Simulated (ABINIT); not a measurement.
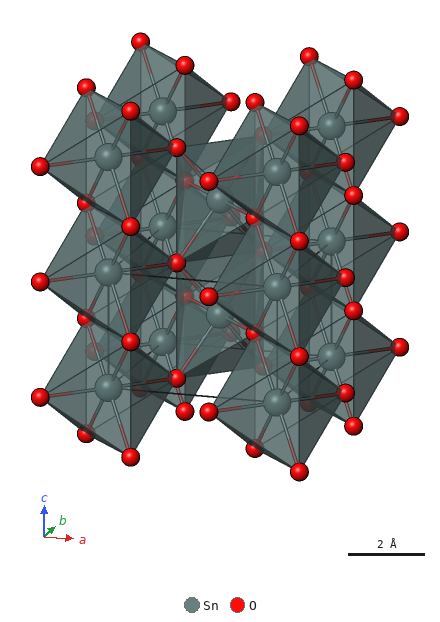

Figure 1. The structure as given in the input (polyhedral view of the cell of the calculation, repeated 1 × 1 × 2, seen slightly off an axis; polyhedra are completed across the faces of the cell). An atom can appear more than once, as a periodic image.

# Run report: SnO₂, rpa calculation (part 1 of 3)

SnO₂ (6 atoms in the cell), computed with Kohn-Sham DFT of a periodic cell, LDA, PseudoDojo NC SR LDA v0.4.1 standard, RPA, no spin polarisation (ABINIT 10.8.3).

The structure derives from an entry of the Crystallography Open Database.

**Input**
```
# Datasets
ndtset 3

# Pseudopotentials
pp_dirpath "./"
pseudos "Sn.upf, O.upf"

# Structure
acell 4.72451372 4.72451372 3.19533401 Angstrom
rprim
     1.0000000000     0.0000000000     0.0000000000
     0.0000000000     1.0000000000     0.0000000000
     0.0000000000     0.0000000000     1.0000000000
ntypat 2
znucl 50 8
natom 6
typat 1 1 2 2 2 2
chkprim 0
chksymtnons 0
tolsym 1.0e-6
xred
            1/2            1/2            1/2
            0.0            0.0            0.0
   0.8062148500   0.1937851500            1/2
   0.6937851500   0.6937851500            0.0
   0.1937851500   0.8062148500            1/2
   0.3062148500   0.3062148500            0.0

# Plane-wave basis
ecut 1142.878222 eV
ecutsm 0.5

# k points
kptopt 1
ngkpt 2 2 4
nshiftk 1
shiftk 0.0 0.0 0.0
istwfk *1

# Exchange and correlation
ixc 7

# Bands and occupations
occopt 1

# SCF cycle
nstep 80
diemac 6.0

# Output
iomode 3
prteig 0
prtebands 0

# Dataset 1: ground state
nband1 26
tolvrs1 1.0e-12
prtden1 1
prtwf1 0

# Dataset 2: empty bands at fixed density
iscf2 -2
getden2 1
nband2 192
nbdbuf2 16
tolwfr2 1.0e-12
nstep2 120
prtden2 0

# Dataset 3: screening
optdriver3 3
getwfk3 2
nband3 176
ecuteps3 6.5
ecutwfn3 25.0
inclvkb3 2
gwcalctyp3 1
gwrpacorr3 1
nfreqim3 8
```

Launched with:
```bash
mpirun --bind-to none -np 4 abinit run.abi > log 2>&1
```

**Log**
```
.Version 10.8.3 of ABINIT
 DATASET    1 : space group P4_2/m n m (#136); Bravais tP (primitive tetrag.)
================================================================================
 Values of the parameters that define the memory need for DATASET  1.
     intxc =       0    ionmov =       0      iscf =       7    lmnmax =       6
     lnmax =       6     mgfft =      54  mpssoang =       3    mqgrid =    3001
     natom =       6  nloc_mem =       1    nspden =       1   nspinor =       1
    nsppol =       1      nsym =      16    n1xccc =    2501    ntypat =       2
    occopt =       1   xclevel =       1
       mpw =        6296          nfft =      104976          nkpt =           9
================================================================================
================================================================================

 DATASET    2 : space group P4_2/m n m (#136); Bravais tP (primitive tetrag.)
================================================================================
 Values of the parameters that define the memory need for DATASET  2.
     intxc =       0    ionmov =       0      iscf =      -2    lmnmax =       6
     lnmax =       6     mgfft =      54  mpssoang =       3    mqgrid =    3001
     natom =       6  nloc_mem =       1    nspden =       1   nspinor =       1
    nsppol =       1      nsym =      16    n1xccc =    2501    ntypat =       2
    occopt =       1   xclevel =       1
       mpw =        6296          nfft =      104976          nkpt =           9
================================================================================
================================================================================

 DATASET    3 : space group P4_2/m n m (#136); Bravais tP (primitive tetrag.)
================================================================================
 Values of the parameters that define the memory need for DATASET  3.
     intxc =       0    ionmov =       0      iscf =       7    lmnmax =       6
     lnmax =       6     mgfft =      45  mpssoang =       3    mqgrid =    3001
     natom =       6  nloc_mem =       1    nspden =       1   nspinor =       1
    nsppol =       1      nsym =      16    n1xccc =    2501    ntypat =       2
    occopt =       1   xclevel =       1
       mpw =        2896          nfft =       60750          nkpt =           9
================================================================================
================================================================================

--------------------------------------------------------------------------------
------------- Echo of variables that govern the present computation ------------
--------------------------------------------------------------------------------
 -outvars: echo values of preprocessed input variables --------
            acell      8.9280370089E+00  8.9280370089E+00  6.0383061597E+00 Bohr
              amu      1.18710000E+02  1.59994000E+01
          chkprim           0
      chksymtnons           0
           diemac      6.00000000E+00
             ecut1     4.20000000E+01 Hartree
             ecut2     4.20000000E+01 Hartree
             ecut3     2.50000000E+01 Hartree
          ecuteps1     0.00000000E+00 Hartree
          ecuteps2     0.00000000E+00 Hartree
          ecuteps3     6.50000000E+00 Hartree
           ecutsm      5.00000000E-01 Hartree
          ecutwfn1     0.00000000E+00 Hartree
          ecutwfn2     0.00000000E+00 Hartree
          ecutwfn3     2.50000000E+01 Hartree
           getden1          0
           getden2          1
           getden3          0
           getwfk1          0
           getwfk2          0
           getwfk3          2
        gwcalctyp1          0
        gwcalctyp2          0
        gwcalctyp3          1
        gwrpacorr1          0
        gwrpacorr2          0
        gwrpacorr3          1
             iscf1          7
             iscf2         -2
             iscf3          7
              ixc           7
           jdtset        1    2    3
         kptrlatt        2    0    0      0    2    0      0    0    4
          kptrlen      1.78560740E+01
            natom           6
            nband1         26
            nband2        192
            nband3        176
           nbdbuf1          0
           nbdbuf2         16
           nbdbuf3          0
           ndtset           3
          nfreqim1         -1
          nfreqim2         -1
          nfreqim3          8
            ngfft1         54      54      36
            ngfft2         54      54      36
            ngfft3         45      45      30
             nkpt           9
           npweps1          0
           npweps2          0
           npweps3        383
            nstep1         80
            nstep2        120
            nstep3         80
             nsym          16
           ntypat           2
        optdriver1          0
        optdriver2          0
        optdriver3          3
           prtden1          1
           prtden2          0
           prtden3          1
        prtebands           0
           prteig           0
            prtwf1          0
            prtwf2          1
            prtwf3          1
          spgroup         136
           tolsym      1.00000000E-06
           tolvrs1     1.00000000E-12
           tolvrs2     0.00000000E+00
           tolvrs3     0.00000000E+00
           tolwfr1     0.00000000E+00
           tolwfr2     1.00000000E-12
           tolwfr3     0.00000000E+00
            typat      1  1  2  2  2  2
           xangst      2.3622568600E+00  2.3622568600E+00  1.5976670050E+00
                       0.0000000000E+00  0.0000000000E+00  0.0000000000E+00
                       3.8089731201E+00  9.1554059991E-01  1.5976670050E+00
                       3.2777974599E+00  3.2777974599E+00  0.0000000000E+00
                       9.1554059991E-01  3.8089731201E+00  1.5976670050E+00
                       1.4467162601E+00  1.4467162601E+00  0.0000000000E+00
            xcart      4.4640185044E+00  4.4640185044E+00  3.0191530798E+00
                       0.0000000000E+00  0.0000000000E+00  0.0000000000E+00
                       7.1979160179E+00  1.7301209910E+00  3.0191530798E+00
                       6.1941394954E+00  6.1941394954E+00  0.0000000000E+00
                       1.7301209910E+00  7.1979160179E+00  3.0191530798E+00
                       2.7338975135E+00  2.7338975135E+00  0.0000000000E+00
             xred      5.0000000000E-01  5.0000000000E-01  5.0000000000E-01
                       0.0000000000E+00  0.0000000000E+00  0.0000000000E+00
                       8.0621485000E-01  1.9378515000E-01  5.0000000000E-01
                       6.9378515000E-01  6.9378515000E-01  0.0000000000E+00
                       1.9378515000E-01  8.0621485000E-01  5.0000000000E-01
                       3.0621485000E-01  3.0621485000E-01  0.0000000000E+00
            znucl       50.00000    8.00000

================================================================================

 chkinp: Checking input parameters for consistency, jdtset=   1.

 chkinp: Checking input parameters for consistency, jdtset=   2.

 chkinp: Checking input parameters for consistency, jdtset=   3.

================================================================================
== DATASET  1 ==================================================================

--- !DatasetInfo
iteration_state: {dtset: 1, }
dimensions: {natom: 6, nkpt: 9, mband: 26, nsppol: 1, nspinor: 1, nspden: 1, mpw: 6296, }
cutoff_energies: {ecut:  42.0, pawecutdg:  -1.0, }
electrons: {nelect:   5.20000000E+01, charge:   0.00000000E+00, occopt:   1.00000000E+00, tsmear:   1.00000000E-02, }
meta: {optdriver: 0, ionmov: 0, optcell: 0, iscf: 7, paral_kgb: 0, }
...

 Exchange-correlation functional for the present dataset will be:
  LDA: Perdew-Wang 92 LSD fit to Ceperley-Alder data - ixc=7
  J.P.Perdew and Y.Wang, PRB 45, 13244 (1992)

 Real(R)+Recip(G) space primitive vectors, cartesian coordinates (Bohr,Bohr^-1):
 R(1)=  8.9280370  0.0000000  0.0000000  G(1)=  0.1120067  0.0000000  0.0000000
 R(2)=  0.0000000  8.9280370  0.0000000  G(2)=  0.0000000  0.1120067  0.0000000
 R(3)=  0.0000000  0.0000000  6.0383062  G(3)=  0.0000000  0.0000000  0.1656094
 Unit cell volume ucvol=  4.8131245E+02 bohr^3
 Angles (23,13,12)=  9.00000000E+01  9.00000000E+01  9.00000000E+01 degrees

 getcut: wavevector=  0.0000  0.0000  0.0000  ngfft=  54  54  36
         ecut(hartree)=     42.000   => boxcut(ratio)=   2.04361

--- Pseudopotential description ------------------------------------------------
- pspini: atom type   1  psp file is ./Sn.upf
  50.00000  14.00000  180309                  znucl, zion, pspdat
12 -1012 2 -1 1608                            pspcod,pspxc,lmax,lloc,mmax
     nproj     2     2     2

- pspini: atom type   2  psp file is ./O.upf
   8.00000   6.00000  201201                  znucl, zion, pspdat
12 -1012 2 -1 926                             pspcod,pspxc,lmax,lloc,mmax
     nproj     2     2     1

   4.68332242E+03                                ecore*ucvol(ha*bohr**3)
--------------------------------------------------------------------------------

================================================================================

--- !BeginCycle
iteration_state: {dtset: 1, }
solver: {iscf: 7, nstep: 80, nline: 4, wfoptalg: 0, }
tolerances: {tolvrs: 1.00E-12, }
...

     iter   Etot(hartree)      deltaE(h)  residm     vres2
 ETOT  1  -221.64637284730    -2.216E+02 2.730E-01 6.173E+02
 ETOT  2  -223.09158088585    -1.445E+00 2.853E-01 2.738E+02
 ETOT  3  -223.22315234783    -1.316E-01 2.161E-02 4.993E+01
 ETOT  4  -223.24169325607    -1.854E-02 2.876E-03 1.212E+00
 ETOT  5  -223.24265856579    -9.653E-04 3.942E-04 5.531E-03
 ETOT  6  -223.24276587042    -1.073E-04 9.547E-05 1.556E-02
 ETOT  7  -223.24279593661    -3.007E-05 2.179E-05 1.214E-04
 ETOT  8  -223.24280234689    -6.410E-06 1.047E-05 1.057E-05
 ETOT  9  -223.24280419515    -1.848E-06 2.028E-06 5.156E-06
 ETOT 10  -223.24280479354    -5.984E-07 1.439E-06 1.621E-06
 ETOT 11  -223.24280500288    -2.093E-07 3.051E-07 2.118E-07
 ETOT 12  -223.24280507944    -7.656E-08 2.168E-07 1.156E-07
 ETOT 13  -223.24280510857    -2.913E-08 4.791E-08 5.519E-09
 ETOT 14  -223.24280511983    -1.126E-08 3.467E-08 2.418E-09
 ETOT 15  -223.24280512427    -4.434E-09 7.703E-09 3.786E-10
 ETOT 16  -223.24280512602    -1.752E-09 5.665E-09 1.075E-10
 ETOT 17  -223.24280512672    -7.020E-10 1.249E-09 8.824E-12
 ETOT 18  -223.24280512701    -2.848E-10 9.316E-10 2.617E-13

 At SCF step   18       vres2   =  2.62E-13 < tolvrs=  1.00E-12 =>converged.

 Cartesian components of stress tensor (hartree/bohr^3)
  sigma(1 1)=  6.52470167E-06  sigma(3 2)=  0.00000000E+00
  sigma(2 2)=  6.52470167E-06  sigma(3 1)=  0.00000000E+00
  sigma(3 3)=  1.48266303E-05  sigma(2 1)=  0.00000000E+00

--- !ResultsGS
iteration_state: {dtset: 1, }
comment   : Summary of ground state results
lattice_vectors:
- [  8.9280370,   0.0000000,   0.0000000, ]
- [  0.0000000,   8.9280370,   0.0000000, ]
- [  0.0000000,   0.0000000,   6.0383062, ]
lattice_lengths: [   8.92804,    8.92804,    6.03831, ]
lattice_angles: [ 90.000,  90.000,  90.000, ] # degrees, (23, 13, 12)
lattice_volume:   4.8131245E+02
convergence: {deltae: -2.848E-10, res2:  2.617E-13, residm:  9.316E-10, diffor: null, }
etotal    :  -2.23242805E+02
entropy   :   0.00000000E+00
fermie    :   1.61355589E-01
cartesian_stress_tensor: # hartree/bohr^3
- [  6.52470167E-06,   0.00000000E+00,   0.00000000E+00, ]
- [  0.00000000E+00,   6.52470167E-06,   0.00000000E+00, ]
- [  0.00000000E+00,   0.00000000E+00,   1.48266303E-05, ]
pressure_GPa:  -2.7338E-01
xred      :
- [  5.0000E-01,   5.0000E-01,   5.0000E-01, Sn]
- [  0.0000E+00,   0.0000E+00,   0.0000E+00, Sn]
- [  8.0621E-01,   1.9379E-01,   5.0000E-01,  O]
- [  6.9379E-01,   6.9379E-01,   0.0000E+00,  O]
- [  1.9379E-01,   8.0621E-01,   5.0000E-01,  O]
- [  3.0621E-01,   3.0621E-01,   0.0000E+00,  O]
cartesian_forces: # hartree/bohr
- [ -0.00000000E+00,  -9.03501810E-21,  -0.00000000E+00, ]
- [ -0.00000000E+00,  -9.03501810E-21,  -0.00000000E+00, ]
- [  3.20435653E-04,  -3.20435653E-04,  -0.00000000E+00, ]
- [ -3.20435653E-04,  -3.20435653E-04,  -0.00000000E+00, ]
- [ -3.20435653E-04,   3.20435653E-04,  -0.00000000E+00, ]
- [  3.20435653E-04,   3.20435653E-04,  -0.00000000E+00, ]
force_length_stats: {min:   9.03501810E-21, max:   4.53164447E-04, mean:   3.02109631E-04, }
...

 Integrated electronic density in atomic spheres:
 ------------------------------------------------
 Atom  Sphere_radius  Integrated_density
    1        2.00000         10.47466599
    2        2.00000         10.47466599
    3        2.00000          6.28814613
    4        2.00000          6.28814613
    5        2.00000          6.28814613
    6        2.00000          6.28814613
================================================================================

 ----iterations are completed or convergence reached----

 Mean square residual over all n,k,spin=   40.076E-13; max=  93.159E-11
 reduced coordinates (array xred) for    6 atoms
       0.500000000000      0.500000000000      0.500000000000
       0.000000000000      0.000000000000      0.000000000000
       0.806214850000      0.193785150000      0.500000000000
       0.693785150000      0.693785150000      0.000000000000
       0.193785150000      0.806214850000      0.500000000000
       0.306214850000      0.306214850000      0.000000000000
 rms dE/dt=  1.9072E-03; max dE/dt=  2.8609E-03; dE/dt below (all hartree)
    1       0.000000000000      0.000000000000      0.000000000000
    2       0.000000000000      0.000000000000      0.000000000000
    3      -0.002860861370      0.002860861370      0.000000000000
    4       0.002860861370      0.002860861370      0.000000000000
    5       0.002860861370     -0.002860861370      0.000000000000
    6      -0.002860861370     -0.002860861370      0.000000000000

 cartesian coordinates (angstrom) at end:
    1      2.36225686000000     2.36225686000000     1.59766700500000
    2      0.00000000000000     0.00000000000000     0.00000000000000
    3      3.80897312009274     0.91554059990726     1.59766700500000
    4      3.27779745990726     3.27779745990726     0.00000000000000
    5      0.91554059990726     3.80897312009274     1.59766700500000
    6      1.44671626009274     1.44671626009274     0.00000000000000

 cartesian forces (hartree/bohr) at end:
    1     -0.00000000000000    -0.00000000000000    -0.00000000000000
    2     -0.00000000000000    -0.00000000000000    -0.00000000000000
    3      0.00032043565313    -0.00032043565313    -0.00000000000000
    4     -0.00032043565313    -0.00032043565313    -0.00000000000000
    5     -0.00032043565313     0.00032043565313    -0.00000000000000
    6      0.00032043565313     0.00032043565313    -0.00000000000000
 frms,max,avg= 2.1362377E-04 3.2043565E-04   0.000E+00  0.000E+00  0.000E+00 h/b

 cartesian forces (eV/Angstrom) at end:
    1     -0.00000000000000    -0.00000000000000    -0.00000000000000
    2     -0.00000000000000    -0.00000000000000    -0.00000000000000
    3      0.01647746378826    -0.01647746378826    -0.00000000000000
    4     -0.01647746378826    -0.01647746378826    -0.00000000000000
    5     -0.01647746378826     0.01647746378826    -0.00000000000000
    6      0.01647746378826     0.01647746378826    -0.00000000000000
 frms,max,avg= 1.0984976E-02 1.6477464E-02   0.000E+00  0.000E+00  0.000E+00 e/A
 length scales=  8.928037008894  8.928037008894  6.038306159699 bohr
              =  4.724513720000  4.724513720000  3.195334010000 angstroms
 Fermi (or HOMO) energy (hartree) =   0.16136   Average Vxc (hartree)=  -0.44310
 Eigenvalues (hartree) for nkpt=   9  k points:
 kpt#   1, nband= 26, wtk=  0.06250, kpt=  0.0000  0.0000  0.0000 (reduced coord)
  -0.61256   -0.58513   -0.57459   -0.57407   -0.57407   -0.57054   -0.56862   -0.56518
  -0.56518   -0.56517   -0.52837   -0.45528   -0.45528   -0.38877   -0.14367    0.00808
   0.00808    0.01086    0.04390    0.08499    0.08900    0.11347    0.11347    0.13305
   0.13305    0.16136
 prteigrs : prtvol=0 or 1, do not print more k-points.

--- !EnergyTerms
iteration_state     : {dtset: 1, }
comment             : Components of total free energy in Hartree
kinetic             :  1.39752437154723E+02
hartree             :  4.88772848452543E+01
xc                  : -6.01911978023243E+01
Ewald energy        : -1.54005753053934E+02
psp_core            :  9.73031644360201E+00
local_psp           : -1.51048150962517E+02
non_local_psp       : -5.63577417518108E+01
total_energy        : -2.23242805127007E+02
total_energy_eV     : -6.07474619694726E+03
band_energy         : -1.39896464211823E+01
...
```
